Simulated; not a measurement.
# Zn3In2O6: a In vacancy, part 3 of 4

Aim: put a In vacancy into a supercell of Zn3In2O6, relax it, and see where its spin, its levels and any extra charge sit.

DFT PBE, scalar-relativistic, plane waves, PAW. The steps go on from the part before.

## (4) The neutral defect

input.yaml

```yaml
crystal:
  lattice:
    - [6.913368, 0.0, 0.0]
    - [-3.456684, -5.987154, -1.0e-06]
    - [0.0, 1.995718, -14.162678]
  atoms:
    - { symbol: Zn, position: [0.6317927867, 0.2644189825, 0.7805106028] }
    - { symbol: Zn, position: [0.1340387513, 0.762563348, 0.7874113775] }
    - { symbol: Zn, position: [0.6275459964, 0.7629051151, 0.7877127879] }
    - { symbol: Zn, position: [0.1320746396, 0.2652657175, 0.7878044428] }
    - { symbol: Zn, position: [0.8686083092, 0.7382269882, 0.2163271986] }
    - { symbol: Zn, position: [0.3676267158, 0.2393737553, 0.2152669864] }
    - { symbol: Zn, position: [0.8707008131, 0.239250758, 0.2152000091] }
    - { symbol: Zn, position: [0.3679521611, 0.7367231842, 0.2142300315] }
    - { symbol: Zn, position: [0.5647149895, 0.1305135171, 0.3905674249] }
    - { symbol: Zn, position: [0.0644190303, 0.6335566311, 0.3959260853] }
    - { symbol: Zn, position: [0.5681911825, 0.6335442011, 0.3961980212] }
    - { symbol: Zn, position: [0.0645290189, 0.1298258827, 0.39746401] }
    - { symbol: In, position: [-0.0027833693, 0.49722882, 0.0003113269] }
    - { symbol: In, position: [0.4992102199, 0.4971944558, 0.0003550641] }
    - { symbol: In, position: [-0.001066168, -0.0014811719, 0.0018913641] }
    - { symbol: In, position: [0.931968558, 0.8651900686, 0.5908144805] }
    - { symbol: In, position: [0.4306281215, 0.362964698, 0.5882672031] }
    - { symbol: In, position: [0.9311765884, 0.3628469652, 0.5881493972] }
    - { symbol: In, position: [0.4319102713, 0.8647994199, 0.5887384853] }
    - { symbol: O, position: [0.9579124303, 0.9174527329, 0.742765315] }
    - { symbol: O, position: [0.4505359761, 0.4190045847, 0.7421270183] }
    - { symbol: O, position: [0.9672404037, 0.4186044512, 0.7421228018] }
    - { symbol: O, position: [0.4549527434, 0.9106234697, 0.7460536497] }
    - { symbol: O, position: [0.5409876391, 0.0828624531, 0.2500553239], spin: 0.07 }
    - { symbol: O, position: [0.0426920473, 0.5853960066, 0.255608588] }
    - { symbol: O, position: [0.5418376416, 0.5855176227, 0.2557933338] }
    - { symbol: O, position: [0.0420605501, 0.0851294371, 0.2565641076] }
    - { symbol: O, position: [0.6011591309, 0.2034336729, 0.6077585636] }
    - { symbol: O, position: [0.0971870987, 0.6945133057, 0.5800056032] }
    - { symbol: O, position: [0.5959873112, 0.694033758, 0.5786578782] }
    - { symbol: O, position: [0.0946347928, 0.1902983883, 0.5696222121] }
    - { symbol: O, position: [0.9037913711, 0.8080761803, 0.4315662482] }
    - { symbol: O, position: [0.4110228945, 0.3087955272, 0.4317135403] }
    - { symbol: O, position: [0.896946694, 0.3091644919, 0.4317441886] }
    - { symbol: O, position: [0.4082867124, 0.8181460751, 0.4323850978] }
    - { symbol: O, position: [0.6753919262, 0.3516384191, 0.9163028241], spin: 0.38 }
    - { symbol: O, position: [0.1110129894, 0.7853455506, 0.9215784093], spin: 0.37 }
    - { symbol: O, position: [0.6733798193, 0.7855633756, 0.921801184], spin: 0.37 }
    - { symbol: O, position: [0.1521241167, 0.3049688626, 0.923821452] }
    - { symbol: O, position: [0.843869991, 0.6884819948, 0.0778893379] }
    - { symbol: O, position: [0.326301114, 0.2118477513, 0.0795118215], spin: 0.36 }
    - { symbol: O, position: [0.8847476839, 0.2118083763, 0.0794580549], spin: 0.36 }
    - { symbol: O, position: [0.3243045726, 0.6494376917, 0.0789702808], spin: 0.39 }
magnetization:
  spin_polarized: true
basis:
  ecutwfc: 420
  fft_grid_basis: typed
kpoints:
  mp_grid: { grid: [2, 2, 1] }
hamiltonian:
  xc: pbe
  pseudopotentials: { kind: paw }
scf:
  occupations: { method: gaussian, width: 0.05 }
output:
  forces: true
  stress: false
  eigenvalues: true
  bader: true
  write_density: true
  volumetric_format: npy
  populations: true
```

On the command line:

```sh
> dft run input.yaml --threads 4 --pin off --max-ram 10240MiB --backend cpu --events-out ev --progress --plain --runs-dir out
```

The program printed:

```text
Warning: RAYON_NUM_THREADS=4 ignored (pool sized by the plan → 4); use --threads N
[... 10 set-up lines as earlier in the session ...]
Crystal: 43 atoms, lattice volume = 586.213 Å³
Basis set: ecut = 420 eV, 11459 PW (Γ), exchange–correlation on 96×96×192 points (8 copies of the dense FFT grid, shifted against one another)
Bands: 234, of which v1, the nominal top of the filled ones, is band 190 counted from 1 (189 counted from 0)
[... 2 set-up lines as earlier in the session ...]
Magnetic group: BNS 1.1 (UNI 1), of the structure as read, at distance tolerance 8.4e-5 Å
k-points: 4
[... 7 set-up lines as earlier in the session ...]
Initial density: superposition of atomic densities (chi_scale 0.1, normalization cell, long waves 44 % of neutral atoms (reshape's long-wave potential 1.44 eV rms, cloud 2.08 Å wide))
Starting moments: Σ|m| = 2.3 μB on 7 of 43 sites
[... 2 set-up lines as earlier in the session ...]
SCF iter   1: F=—  HF=-92636.289731 eV  |F-HF|=—  |Δ(HF+E_count)|=         —  Δρ=4.97e-2 (↑4.41e-2 ↓4.97e-2)  dr2=3.71e1  dr2_m=9.06e-1  M=3.460 μB ∫|m|=3.650 μB  β_m=0.30  ethr=3.10e-3  ⟨swp⟩=6.0  Hψ=6856  notcnv=0  defer=4
preconditioner: auto → Resta (q_TF=auto, 2.537 Å⁻¹)  ε∞=5.2  [insulator: Δε(μ)=0.072 eV  Ē_g=14.593 eV  σ=0.050 eV  W_gap=0.69  n_scr=156 (ndim 8)  ℏωp=29.9 eV  f_vac=0.037  D(μ)=5.36/eV (n_scr^D=24)  ε∞_Penn≈5.2]
spin=Collinear: Resta preconditioning applied to the charge; magnetization (m = ρ↑ − ρ↓) channel mixes plain (no charge-response kernel on spin).
SCF iter   2: F=—  HF=-92629.535870 eV  |F-HF|=—  |Δ(HF+E_count)|=    6.75e0  Δρ=2.77e-2 (↑2.57e-2 ↓2.77e-2)  dr2=1.13e1  dr2_m=3.56e-1  M=3.000 μB ∫|m|=3.233 μB  β_m=0.30  ethr=3.10e-3  ⟨swp⟩=2.0  Hψ=3242  notcnv=0  defer=312
preconditioner: auto → Kerker (q_TF=auto, 2.537 Å⁻¹)  [metal: Δε(μ)=0.040 eV  Ē_g=14.143 eV  σ=0.050 eV  W_gap=0.41  n_scr=156 (ndim 8)  ℏωp=29.9 eV  f_vac=0.038  D(μ)=11.80/eV (n_scr^D=64)]
spin=Collinear: Kerker preconditioning applied to the charge; magnetization (m = ρ↑ − ρ↓) channel mixes plain (no charge-response kernel on spin).
SCF iter   3: F=—  HF=-92626.976456 eV  |F-HF|=—  |Δ(HF+E_count)|=    2.56e0  Δρ=1.32e-2 (↑1.17e-2 ↓1.32e-2)  dr2=2.81e0  dr2_m=1.37e-1  M=2.976 μB ∫|m|=3.216 μB  β_m=0.30  ethr=2.97e-3  ⟨swp⟩=3.0  Hψ=3405  notcnv=0  defer=300
SCF iter   4: F=—  HF=-92626.390987 eV  |F-HF|=—  |Δ(HF+E_count)|=   5.85e-1  Δρ=9.33e-3 (↑6.52e-3 ↓9.33e-3)  dr2=1.43e0  dr2_m=1.11e-1  M=2.862 μB ∫|m|=3.132 μB  β_m=0.30  ethr=7.40e-4  ⟨swp⟩=2.0  Hψ=2209  notcnv=0  defer=300
SCF iter   5: F=—  HF=-92626.287577 eV  |F-HF|=—  |Δ(HF+E_count)|=   1.03e-1  Δρ=5.14e-3 (↑4.23e-3 ↓5.14e-3)  dr2=3.76e-1  dr2_m=5.19e-2  M=2.986 μB ∫|m|=3.267 μB  β_m=1.00  ethr=3.77e-4  ⟨swp⟩=3.0  Hψ=3065  notcnv=0  defer=300
SCF iter   6: F=—  HF=-92626.352399 eV  |F-HF|=—  |Δ(HF+E_count)|=   6.48e-2  Δρ=4.01e-3 (↑2.92e-3 ↓4.01e-3)  dr2=5.64e-1  dr2_m=8.34e-3  M=2.787 μB ∫|m|=3.119 μB  β_m=0.30  ethr=9.92e-5  ⟨swp⟩=2.1  Hψ=3042  notcnv=0  defer=300
SCF iter   7: F=—  HF=-92626.410015 eV  |F-HF|=—  |Δ(HF+E_count)|=   5.76e-2  Δρ=2.62e-3 (↑1.59e-3 ↓2.62e-3)  dr2=8.72e-2  dr2_m=7.01e-3  M=2.997 μB ∫|m|=3.312 μB  β_m=0.30  ethr=9.92e-5  ⟨swp⟩=3.1  Hψ=3257  notcnv=0  defer=297
SCF iter   8: F=—  HF=-92626.409697 eV  |F-HF|=—  |Δ(HF+E_count)|=   3.18e-4  Δρ=1.92e-3 (↑1.02e-3 ↓1.92e-3)  dr2=5.06e-2  dr2_m=4.65e-3  M=2.998 μB ∫|m|=3.320 μB  β_m=0.30  ethr=2.30e-5  ⟨swp⟩=1.2  Hψ=1623  notcnv=0  defer=297
SCF iter   9: F=—  HF=-92626.416087 eV  |F-HF|=—  |Δ(HF+E_count)|=   6.39e-3  Δρ=1.35e-3 (↑8.37e-4 ↓1.35e-3)  dr2=3.30e-2  dr2_m=2.57e-3  M=2.999 μB ∫|m|=3.325 μB  β_m=0.30  ethr=1.34e-5  ⟨swp⟩=2.4  Hψ=2682  notcnv=0  defer=297
SCF iter  10: F=—  HF=-92626.420123 eV  |F-HF|=—  |Δ(HF+E_count)|=   4.04e-3  Δρ=9.79e-4 (↑6.56e-4 ↓9.79e-4)  dr2=2.03e-2  dr2_m=1.59e-3  M=2.998 μB ∫|m|=3.326 μB  β_m=0.30  ethr=8.71e-6  ⟨swp⟩=1.1  Hψ=1576  notcnv=0  defer=297
[... 1 line left out ...]
spin-set hold released at iteration 10 (site moments contracting): the magnetisation degrees of freedom join the quasi-Newton model from the next iteration; the mixer history was flushed
[... 11 lines left out ...]
SCF iter  22: F=—  HF=-92626.424990 eV  |F-HF|=—  |Δ(HF+E_count)|=   7.22e-7  Δρ=3.38e-5 (↑1.22e-5 ↓3.38e-5)  dr2=4.05e-5  dr2_m=1.01e-6  M=2.997 μB ∫|m|=3.338 μB  β_m=0.42  ethr=9.18e-9  ⟨swp⟩=2.0  Hψ=2013  notcnv=0  defer=297
SCF iter  23: F=—  HF=-92626.424989 eV  |F-HF|=—  |Δ(HF+E_count)|=   1.05e-6  Δρ=1.59e-5 (↑9.47e-6 ↓1.59e-5)  dr2=1.26e-5  dr2_m=1.89e-7  M=2.997 μB ∫|m|=3.338 μB  β_m=0.50  ethr=9.18e-9  ⟨swp⟩=1.0  Hψ=1575  notcnv=0  defer=297
SCF iter  24: F=—  HF=-92626.424988 eV  |F-HF|=—  |Δ(HF+E_count)|=   1.22e-6  Δρ=1.91e-5 (↑6.86e-6 ↓1.91e-5)  dr2=8.09e-6  dr2_m=3.75e-7  M=2.997 μB ∫|m|=3.338 μB  β_m=0.48  ethr=3.33e-9  ⟨swp⟩=2.0  Hψ=1922  notcnv=0  defer=297
SCF iter  25: F=—  HF=-92626.424988 eV  |F-HF|=—  |Δ(HF+E_count)|=   2.95e-7  Δρ=9.92e-6 (↑5.76e-6 ↓9.92e-6)  dr2=3.42e-6  dr2_m=8.71e-8  M=2.997 μB ∫|m|=3.338 μB  β_m=0.51  ethr=2.13e-9  ⟨swp⟩=2.0  Hψ=1737  notcnv=0  defer=297
SCF iter  26: F=—  HF=-92626.424988 eV  |F-HF|=—  |Δ(HF+E_count)|=   3.04e-7  Δρ=7.24e-6 (↑4.14e-6 ↓7.24e-6)  dr2=1.27e-6  dr2_m=5.57e-8  M=2.997 μB ∫|m|=3.338 μB  β_m=0.64  ethr=9.02e-10  ⟨swp⟩=2.0  Hψ=1770  notcnv=0  defer=297
SCF iter  27: F=—  HF=-92626.424988 eV  |F-HF|=—  |Δ(HF+E_count)|=   3.81e-7  Δρ=1.04e-5 (↑3.81e-6 ↓1.04e-5)  dr2=1.74e-6  dr2_m=9.44e-8  M=2.997 μB ∫|m|=3.338 μB  β_m=0.55  ethr=3.36e-10  ⟨swp⟩=2.0  Hψ=3002  notcnv=0  defer=297
SCF iter  28: F=—  HF=-92626.424988 eV  |F-HF|=—  |Δ(HF+E_count)|=   7.32e-8  Δρ=3.32e-6 (↑1.98e-6 ↓3.32e-6)  dr2=3.23e-7  dr2_m=7.85e-9  M=2.997 μB ∫|m|=3.338 μB  β_m=0.53  ethr=3.36e-10  ⟨swp⟩=2.0  Hψ=2704  notcnv=0  defer=297
SCF iter  29: F=—  HF=-92626.424988 eV  |F-HF|=—  |Δ(HF+E_count)|=   4.07e-8  Δρ=3.34e-6 (↑1.33e-6 ↓3.34e-6)  dr2=2.74e-7  dr2_m=1.10e-8  M=2.997 μB ∫|m|=3.338 μB  β_m=0.61  ethr=8.52e-11  ⟨swp⟩=2.0  Hψ=2421  notcnv=0  defer=297
SCF iter  30: F=—  HF=-92626.424988 eV  |F-HF|=—  |Δ(HF+E_count)|=   3.84e-8  Δρ=3.08e-6 (↑9.63e-7 ↓3.08e-6)  dr2=2.81e-7  dr2_m=8.82e-9  M=2.997 μB ∫|m|=3.338 μB  β_m=0.58  ethr=7.23e-11  ⟨swp⟩=2.0  Hψ=1651  notcnv=0  defer=297
SCF iter  31: F=-92626.424988 eV  HF=-92626.424988 eV  |F-HF|=4.03e-8  |Δ(HF+E_count)|=   6.17e-9  Δρ=2.15e-6 (↑7.77e-7 ↓2.15e-6)  dr2=8.67e-8  dr2_m=4.57e-9  M=2.997 μB ∫|m|=3.338 μB  ethr=2.64e-11  ⟨swp⟩=10.9  Hψ=8747  notcnv=0
SCF 1 converged in 31 iterations: F = -92626.424988 eV  dr2 = 8.67e-8
SCF converged after 31 iterations
Magnetization: 2.9970 μB (190.9985 up, 188.0015 down)
Absolute magnetization: 3.3418 μB (∫|ρ↑−ρ↓|, with the PAW one-centre terms)
Spin contamination: 0.0167 ħ² per cell (⟨S²⟩ above its minimum at these occupations)
Per-site moments (μB) at R_I (Å): [(0.01906501245647768, 0.8000506861860978), (0.02168996544001943, 0.7917952313134443), (0.021841275424186492, 0.7913881316837614), (0.002317297848402935, 0.7947477162772583), (0.008126857842176503, 0.8088174263715671), (0.027664990398389867, 0.798182826246429), (0.027761108327931612, 0.7981748130281546), (0.029358622059064116, 0.797044663375983), (0.003918594725106589, 0.820888929356044), (0.0035844348364275857, 0.8197841661486476), (0.003571709088100897, 0.8202916293590756), (0.00324460431239353, 0.8231711624076952), (-0.002896715426322889, 0.9023454845664957), (-0.002885540450163094, 0.9022256455384692), (-0.0028688809334376027, 0.9033814286806473), (-6.129221478266375e-6, 0.8275245013633867), (-7.100043064810013e-6, 0.8274590103919015), (-5.949132024049056e-6, 0.8271904494383358), (-0.00010804545894230343, 0.8246537843364273), (0.01394253057985382, 0.863006939232837), (0.01640915996346853, 0.8485358929406472), (0.01650357136987839, 0.84785524540337), (0.04137074224918223, 0.8440896616307407), (0.06846089470573477, 0.820888929356044), (0.041899652068976875, 0.8197841661486476), (0.04177697721972365, 0.8202916293590756), (0.038946356681946, 0.8231711624076952), (0.0008457323964797433, 0.8281558369546067), (0.0005977775526689969, 0.8246537843364273), (0.0005846653471068253, 0.82492007152024), (-0.0004352115489063885, 0.8293038045106002), (0.005146490207532082, 0.8392993730092698), (0.007696689708341714, 0.8381696036890507), (0.007662224506500217, 0.8388231116950525), (0.006677733739300496, 0.8420967369384097), (0.38106483873997377, 0.8000506861860978), (0.36560055932048435, 0.7917952313134443), (0.3651574190478221, 0.7913881316837614), (-0.00043470704478414546, 0.7947477162772583), (0.00888234368977104, 0.8088174263715671), (0.36349716617125505, 0.798182826246429), (0.36448301921614723, 0.7981748130281546), (0.3875083810382901, 0.797044663375983)]
Free energy (F): -92626.424988 eV
Harris-Foulkes:  -92626.424988 eV  (|F-HF|=4.03e-8)
Internal energy: -92626.413514 eV  (E = F + TS)
E sigma→0 (E₀):  -92626.419251 eV
Entropy (-TS):   -0.011475 eV (-0.267 meV/atom)
Fermi energy:    6.373823 eV
--- Per-component energies (eV) ---
  E_band       = -148.296489
  E_kinetic    = 7455.569337
  E_local      = -39517.995147  (includes V_loc(G=0)·N_el)
  E_nonlocal   = 11187.350184
  E_hartree    = 16074.720312
  E_xc         = -4886.255255
  E_vxc        = -3531.898952  (∫ρ·V_xc dr)
  E_paw        = -54903.872395  (= ΣΔE_a)
  E_vpaw       = -7890.824050  (= ΣTr[D̂ρ^β])
  E_aug_tail   = 0.053511  (compensation charges beyond the density's cutoff)
  E_ewald      = -28035.984061
  E_smearing   = -0.011475  (= −TS)
  E_closure    = 0.000000  (closes the sum)
  Σ components = -92626.424988   (vs F -92626.424988, Δ=0.00e0)
--- Forces (eV/Å), atoms counted from 1 ---
  atom   1  Zn     0.00043362     0.00835088    -0.00434082
  atom   2  Zn     0.00046384     0.00153903    -0.00045470
  atom   3  Zn     0.00003508     0.00191464     0.00036212
  atom   4  Zn     0.00004468    -0.00549360     0.00771041
  atom   5  Zn    -0.00023095    -0.00416328    -0.00296185
  atom   6  Zn     0.00481547     0.00049622     0.00532203
  atom   7  Zn    -0.00441823     0.00050317     0.00668089
  atom   8  Zn    -0.00015982    -0.00801314    -0.01349157
  atom   9  Zn     0.00002774    -0.00208763     0.01149637
  atom  10  Zn     0.00326036     0.00484615    -0.00887691
  atom  11  Zn    -0.00360482     0.00474158    -0.00763103
  atom  12  Zn    -0.00010906    -0.00621942    -0.01180431
  atom  13  In     0.00441806     0.00326448    -0.00508429
  atom  14  In    -0.00402021     0.00236726    -0.00457830
  atom  15  In    -0.00082371     0.00595746     0.00515460
  atom  16  In    -0.00003534     0.00224364    -0.00901490
  atom  17  In    -0.00127957     0.00604830     0.00693408
  atom  18  In     0.00089023     0.00632638     0.00606289
  atom  19  In    -0.00033499    -0.00795693     0.00647296
  atom  20  O      0.00013899     0.00646021     0.00302872
  atom  21  O     -0.00583604    -0.00542534     0.00098621
  atom  22  O      0.00521625    -0.00520410     0.00151350
  atom  23  O     -0.00048509    -0.00474489     0.00277879
  atom  24  O      0.00032654     0.01167151     0.00051399
  atom  25  O      0.00415013     0.00208448     0.01172967
  atom  26  O     -0.00418483     0.00162064     0.01148491
  atom  27  O     -0.00034673     0.00786621    -0.00433273
  atom  28  O      0.00045371    -0.00454121    -0.00052513
  atom  29  O     -0.00412904    -0.00217834     0.00874177
  atom  30  O      0.00409232    -0.00213858     0.00813185
  atom  31  O     -0.00009850    -0.00919560     0.00575122
  atom  32  O     -0.00037086     0.00501427    -0.01082066
  atom  33  O     -0.00634949    -0.00229404    -0.00683603
  atom  34  O      0.00657417    -0.00115913    -0.00559796
  atom  35  O      0.00116295     0.00402930    -0.00800873
  atom  36  O     -0.00014274    -0.00335063    -0.00099198
  atom  37  O     -0.00083685    -0.00063086    -0.00040224
  atom  38  O      0.00111491    -0.00102366    -0.00069975
  atom  39  O      0.00011548    -0.00737063     0.00007488
  atom  40  O      0.00041632    -0.01359889     0.00116358
  atom  41  O     -0.00365795     0.00674292     0.00421441
  atom  42  O      0.00324929     0.00598566     0.00316116
  atom  43  O      0.00005557    -0.00327526    -0.01319370
  max |Σ_I F_I| component: 1.77e-4 eV/Å
--- Band table (eV; the first three rows and the last of 8) ---
[... 4 lines left out ...]
--- Löwdin populations: 43 sites ---
  site symbol       q [e]    m [muB]
     0     Zn     10.5316     0.0104
     1     Zn     10.5295     0.0127
     2     Zn     10.5293     0.0128
     3     Zn     10.5472     0.0008
     4     Zn     10.5677     0.0043
     5     Zn     10.5464     0.0168
     6     Zn     10.5462     0.0168
     7     Zn     10.5441     0.0178
     8     Zn     10.5669     0.0022
     9     Zn     10.5641     0.0019
    10     Zn     10.5640     0.0019
    11     Zn     10.5641     0.0016
    12     In     11.8738    -0.0378
    13     In     11.8739    -0.0378
    14     In     11.8743    -0.0370
    15     In     11.9150    -0.0015
    16     In     11.9152    -0.0016
    17     In     11.9152    -0.0016
    18     In     11.9116    -0.0019
    19      O      7.0428     0.0158
    20      O      7.0575     0.0189
    21      O      7.0582     0.0190
    22      O      7.0554     0.0466
    23      O      7.1831     0.0780
    24      O      7.1947     0.0490
    25      O      7.1945     0.0489
    26      O      7.1925     0.0456
    27      O      6.7908     0.0009
    28      O      6.7913     0.0006
    29      O      6.7913     0.0006
    30      O      6.7930    -0.0004
    31      O      7.0977     0.0062
    32      O      7.0801     0.0089
    33      O      7.0793     0.0088
    34      O      7.0778     0.0077
    35      O      6.7319     0.4601
    36      O      6.7428     0.4434
    37      O      6.7431     0.4430
    38      O      6.8781     0.0005
    39      O      6.8700     0.0112
    40      O      6.7449     0.4387
    41      O      6.7444     0.4399
    42      O      6.7346     0.4678
  spilling = 0.006465 (of n_electrons = 379.000000)
--- Bader charges: 43 sites ---
  site symbol  charge [e]  shift [e]    m [muB]
     0     Zn      1.2584     0.0073     0.0127
     1     Zn      1.2419     0.0090     0.0149
     2     Zn      1.2414     0.0091     0.0151
     3     Zn      1.2126     0.0092     0.0005
     4     Zn      1.2285     0.0085     0.0049
     5     Zn      1.2522     0.0090     0.0200
     6     Zn      1.2524     0.0090     0.0201
     7     Zn      1.2536     0.0091     0.0213
     8     Zn      1.2047     0.0094     0.0024
     9     Zn      1.2238     0.0083     0.0025
    10     Zn      1.2249     0.0082     0.0025
    11     Zn      1.2318     0.0074     0.0022
    12     In      1.8646     0.0000    -0.0157
    13     In      1.8646     0.0000    -0.0156
    14     In      1.8659     0.0001    -0.0152
    15     In      1.8208     0.0050    -0.0007
    16     In      1.8202     0.0049    -0.0008
    17     In      1.8206     0.0049    -0.0008
    18     In      1.8236     0.0050    -0.0010
    19      O     -1.2102     0.0042     0.0138
    20      O     -1.2100     0.0050     0.0167
    21      O     -1.2100     0.0051     0.0168
    22      O     -1.1926     0.0054     0.0435
    23      O     -1.1701     0.0084     0.0729
    24      O     -1.1883     0.0082     0.0446
    25      O     -1.1882     0.0082     0.0444
    26      O     -1.1888     0.0080     0.0414
    27      O     -1.2376     0.0045     0.0006
    28      O     -1.2454     0.0049     0.0004
    29      O     -1.2446     0.0049     0.0004
    30      O     -1.2394     0.0045    -0.0007
    31      O     -1.2205     0.0062     0.0054
    32      O     -1.2187     0.0054     0.0081
    33      O     -1.2187     0.0053     0.0080
    34      O     -1.2202     0.0051     0.0070
    35      O     -0.9741     0.0037     0.4438
    36      O     -0.9823     0.0043     0.4275
    37      O     -0.9824     0.0043     0.4270
    38      O     -1.2158     0.0033    -0.0016
    39      O     -1.2094     0.0027     0.0089
    40      O     -0.9847     0.0040     0.4230
    41      O     -0.9841     0.0040     0.4241
    42      O     -0.9706     0.0040     0.4514
  estimated error of the sums over rays = 4.5e-4 e
```

Run time: 2.5 min. Hardware: 4 threads of Arm Neoverse V2, shared host; peak memory 2.9 GiB.

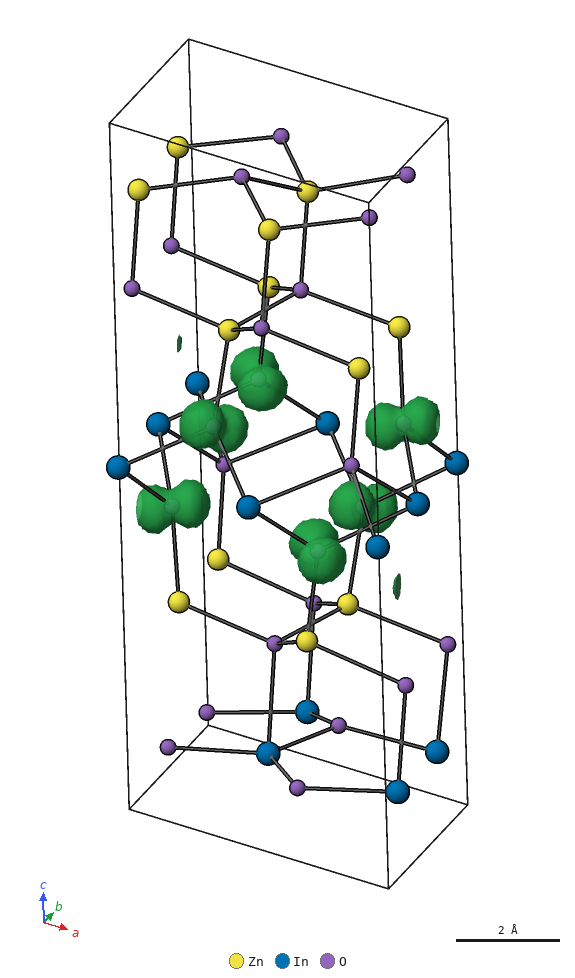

Spin density (up less down): green surfaces at +0.15 (nothing reaches −0.15) e/Å³, in the supercell (defect at the centre) seen slightly off an axis.

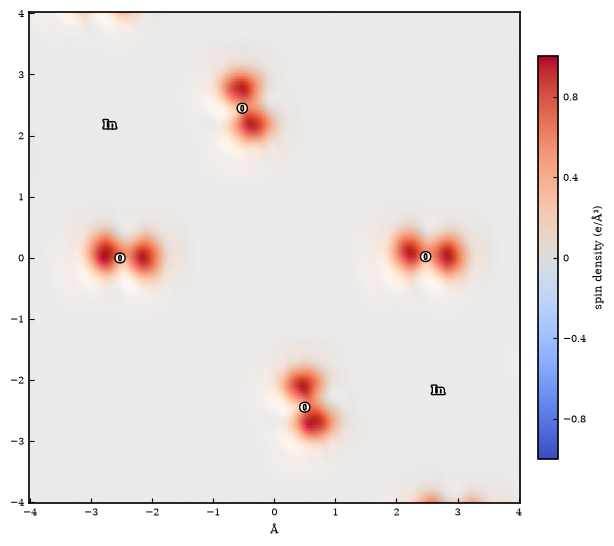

Also shown: a map on a plane through the defect site (centre) and two of its neighbours.

**How large is the moment, and where does it sit?**

The supercell carries 3.0 μB. The unpaired spin is localised: about 85 % lies on the atoms within 3.2 Å of the site, which are 15 % of all atoms; mostly on six O atoms 2.5 Å from the site (85 % together).

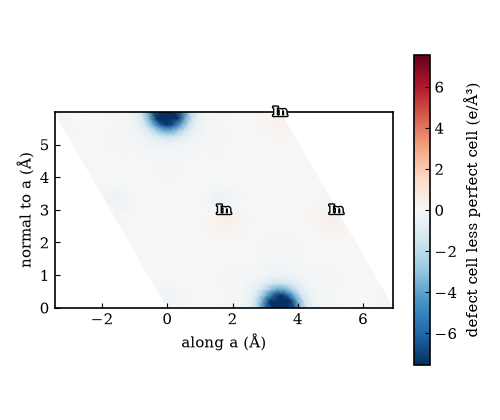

Density of the defect cell less that of the perfect one in a lattice plane of the grid's cell (edges 6.91 and 6.91 Å, at 0.000 of the third edge), which holds In; moved atoms show as pairs of gain and loss.

(Continued in part 4 of 4.)
